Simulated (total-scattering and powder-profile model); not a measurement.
# How far must one measure? G(r) of RhGe and the range of Q

RhGe, cubic, space group P2₁3 (No. 198); a = 4.908 Å (computed by DFT). G(r) was computed from the structure for neutrons, with the data cut at Q = 8 and 35 Å⁻¹.

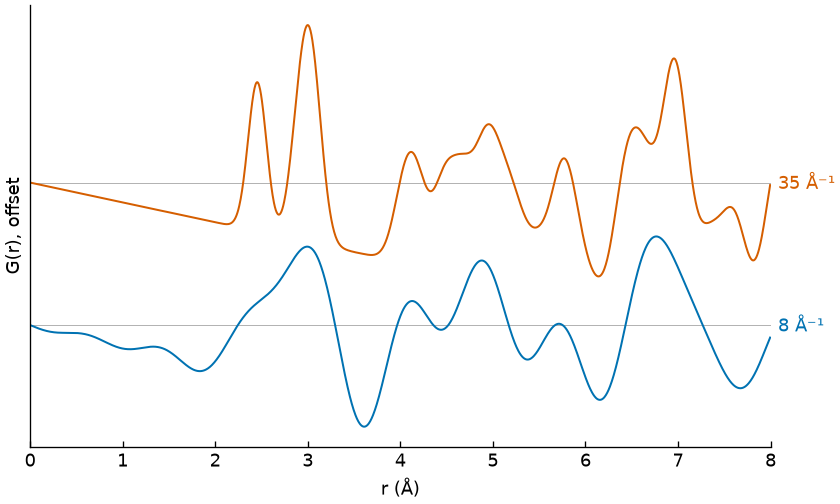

Two distances can be told apart only if they differ by about π/Q_max, which is 0.39 Å at 8 Å⁻¹ and 0.09 Å at 35 Å⁻¹. Thermal motion sets another limit: the pairs at the first distance alone give a peak about 0.22 Å wide, however far the data go. The cut also leaves ripples around every peak, with a period of about 2π/Q_max, 0.79 Å in the lowest curve. They are no distances, though they look like small peaks.
